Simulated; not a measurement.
## Single-point calculation, with input and output: AlH2SBrF2

The run: single-point calculation of AlH2SBrF2. Method and program: RKS PBE0-D4/def2-TZVPP.

The geometry is the reactant side of a reaction. The reaction was set up to form Al1–Br6 and S2–H5 and to break Al1–S2 and H5–Br6 (atoms counted from 1 in the order of the input); sticks are drawn by distance alone. The geometry comes from this level: PBE0-D4/def2-TZVP.

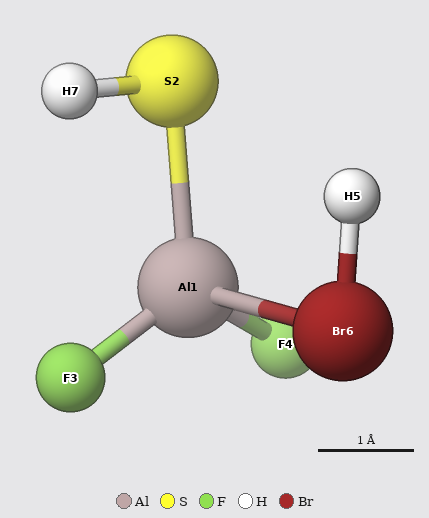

Figure 1. The structure as given in the input (ball-and-stick view, seen at a tilt; atoms are numbered from 1 in the order of the input). Sticks mark near contacts.

### Results in brief

```json
{"quantity": "outcome", "value": "converged"}
{"quantity": "total energy", "value": "−92933.8657 eV"}
{"quantity": "mean-field energy", "value": "−92933.7037 eV"}
{"quantity": "dispersion energy", "value": "−0.1620 eV"}
{"quantity": "SCF solution under orbital rotations", "value": "stable"}
{"quantity": "HOMO", "value": "−7.87 eV"}
{"quantity": "LUMO", "value": "−1.26 eV"}
{"quantity": "hardware", "value": "8 threads of AMD EPYC, 31 GiB of memory available, shared host"}
{"quantity": "wall time", "value": "1.6 s (CPU time 11 s)"}
{"quantity": "peak memory", "value": "0.76 GiB"}
```

### Input
```yaml
crystal:
  periodic: [false, false, false]
  atoms:
    - {symbol: Al, position_ang: [-0.841317, -0.238451, -0.012665]}
    - {symbol: S, position_ang: [0.793146, -1.469975, -0.776316]}
    - {symbol: F, position_ang: [-1.568406, 0.846618, -1.014608]}
    - {symbol: F, position_ang: [-1.674194, -0.802348, 1.287914]}
    - {symbol: H, position_ang: [1.775109, 0.800677, 1.050328]}
    - {symbol: Br, position_ang: [0.623802, 1.588240, 1.356836]}
    - {symbol: H, position_ang: [0.891860, -0.724661, -1.891488]}
basis:
  gaussian: {orbitals: def2-TZVPP}
hamiltonian: {xc: pbe0, dispersion: d4}
output: {orbitals: {seedname: orbitals}}
```

Run as:
```bash
dft run in.yaml --threads 8 --pin off --events-out ev --progress --plain --max-ram 19148MiB
```

### The program's output
```
Functional definition: PBE0
  name "PBE0"
  cite "Adamo & Barone, J. Chem. Phys. 110, 6158 (1999) doi:10.1063/1.478522"
  cite "Perdew, Burke & Ernzerhof, Phys. Rev. Lett. 77, 3865 (1996) doi:10.1103/PhysRevLett.77.3865"
  parent pbe
  parameter a = 0.25
  parameter kappa = 0.804
  parameter beta = 0.06672455060314922
  exchange = (1 - a)*pbe_x(kappa = kappa, mu = beta*pi^2/3) + a*exact_x
  correlation = pbe_c(beta = beta)
1458 factors; their error is unknown
mean field evaluation 1: about -92928.7954 eV, gradient 5.4e1 eV
mean field evaluation 2: about -92922.0190 eV, gradient 9.0e1 eV
mean field evaluation 4: about -92933.2244 eV, gradient 1.8e0 eV
mean field evaluation 8: about -92933.2322 eV, gradient 1.6e-2 eV
mean field evaluation 16: about -92933.7037 eV, gradient 1.9e-4 eV
mean field -92933.70369097 eV, -3415.2506179163 hartree, gradient 2.7e-5 eV, S^2 0.000000; 0 other end points of the search recorded, 0 dependent functions left out
reference -92933.70372136 eV, -3415.2506190331 hartree; 42, 42 occupied and 180, 180 virtual orbitals, 1458 factors
Total energy: -92933.86567887 eV, -3415.2565708620 hartree
```

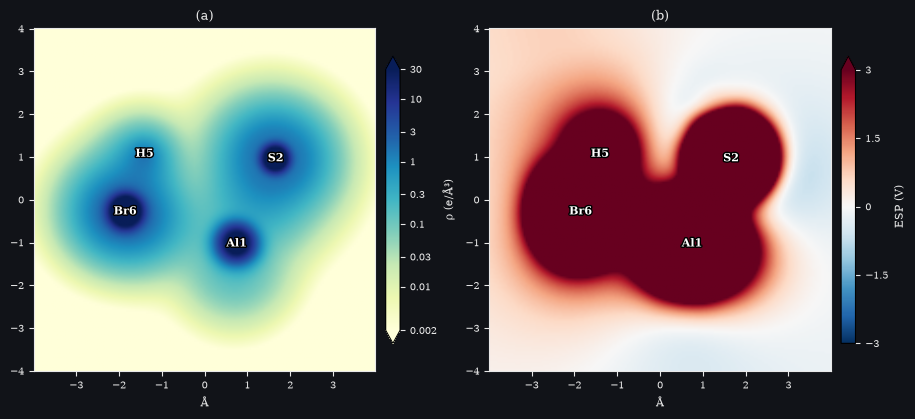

Figure 2. (a) total electron density; (b) electrostatic potential on the plane of atoms S2, Al1 and Br6. Atoms in the plane: Al, S, H and Br. Al–S (2.18 Å): ρ is about 0.69 e/Å³ halfway. Al–Br (2.71 Å): ρ is about 0.28 e/Å³ halfway, with its minimum of 0.16 e/Å³ about 1.0 Å from Al.

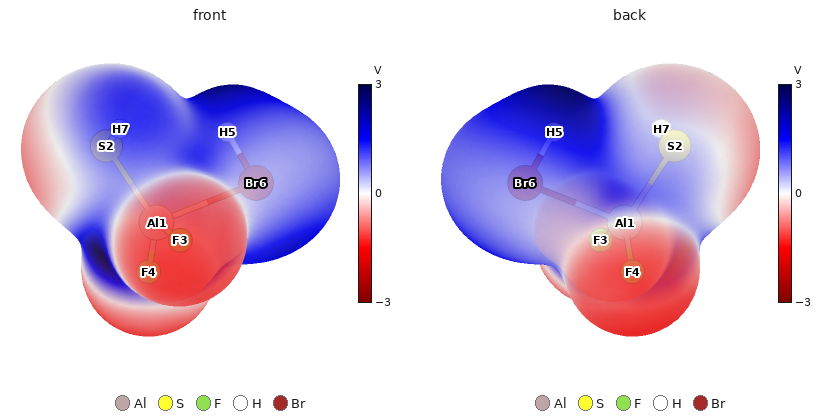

Figure 3. The electrostatic potential painted on the density surface at 0.002 e/bohr³, seen at a tilt and from behind; the colour scale runs from red (negative) to blue (positive).

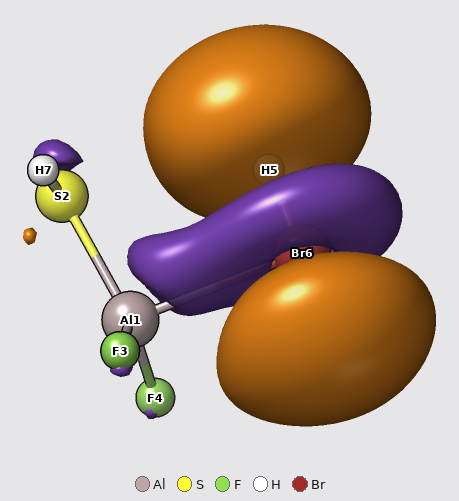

Figure 4. The LUMO at ±0.06 Å⁻³ᐟ² (orange and purple are the two phases), seen face on. Its weight (Hirshfeld) is mainly on Br6 (50 %) and H5 (40 %). Its energy is −1.26 eV.

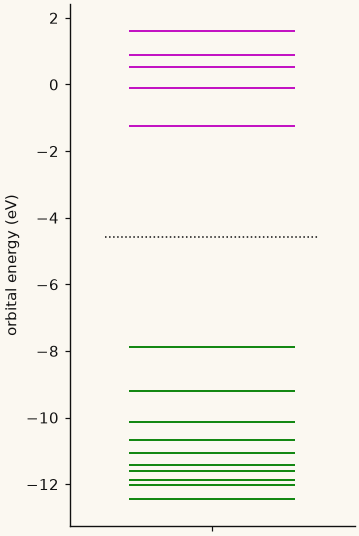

Figure 5. Orbital energies near the frontier; the dotted line parts filled from empty levels, and levels within 0.02 eV of each other stand side by side. Highest filled −7.87 eV, lowest empty −1.26 eV, 6.61 eV apart.
